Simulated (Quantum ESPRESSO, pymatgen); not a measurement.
# The cell of NaF by three functionals, against the measured one

NaF in the cubic space group Fm3̄m, a = 4.639 Å, as measured (doi:10.1016/j.jssc.2012.03.004). The cell and the atoms were relaxed at zero pressure with three functionals in Quantum ESPRESSO.

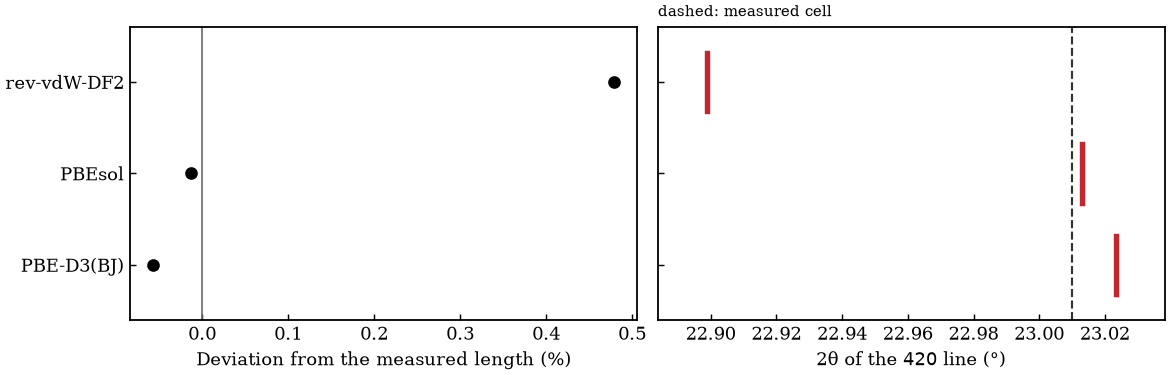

PBEsol comes closest to the measured volume (0.0 %); PBE-D3(BJ) gives the smallest cell (−0.2 %) and rev-vdW-DF2 the largest (+1.4 %). In a powder pattern that matters: with X-rays of 0.4138 Å the (420) line stands at 23.01° for the measured cell and between 22.90° and 23.02° for the computed ones, a smaller cell giving the larger angle. The computed cells leave out thermal expansion and zero-point motion, which usually make a real cell slightly larger; it was measured at 300 K.

| functional | a (Å) | volume (%) |
| --- | --- | --- |
| measured | 4.639 |  |
| PBE-D3(BJ) | 4.636 | −0.2 |
| PBEsol | 4.638 | 0.0 |
| rev-vdW-DF2 | 4.661 | +1.4 |

Run times and hardware (NaF), on shared hosts:

| program | run | level | atoms | k-mesh | cutoff | hardware | wall time |
| --- | --- | --- | --- | --- | --- | --- | --- |
| pymatgen | X-ray powder pattern | – | – | – | – | 3 threads of Intel Xeon at 2.80GHz (Skylake/Cascade Lake) | 2.8 s |
| Quantum ESPRESSO's pw.x | cell relaxation | PBEsol | 2 | 10×10×10 | 544.2 eV | 4 MPI ranks of Arm Neoverse V1 | 4.2 s |
| Quantum ESPRESSO's pw.x | cell relaxation | PBE-D3(BJ) | 2 | 10×10×10 | 544.2 eV | 4 MPI ranks of Arm Neoverse V1 | 6.5 s |
| Quantum ESPRESSO's pw.x | cell relaxation | rev-vdW-DF2 | 2 | 10×10×10 | 544.2 eV | 4 MPI ranks of Arm Neoverse V1 | 25 s |

[This study's Quantum ESPRESSO runs used version 7.5.]
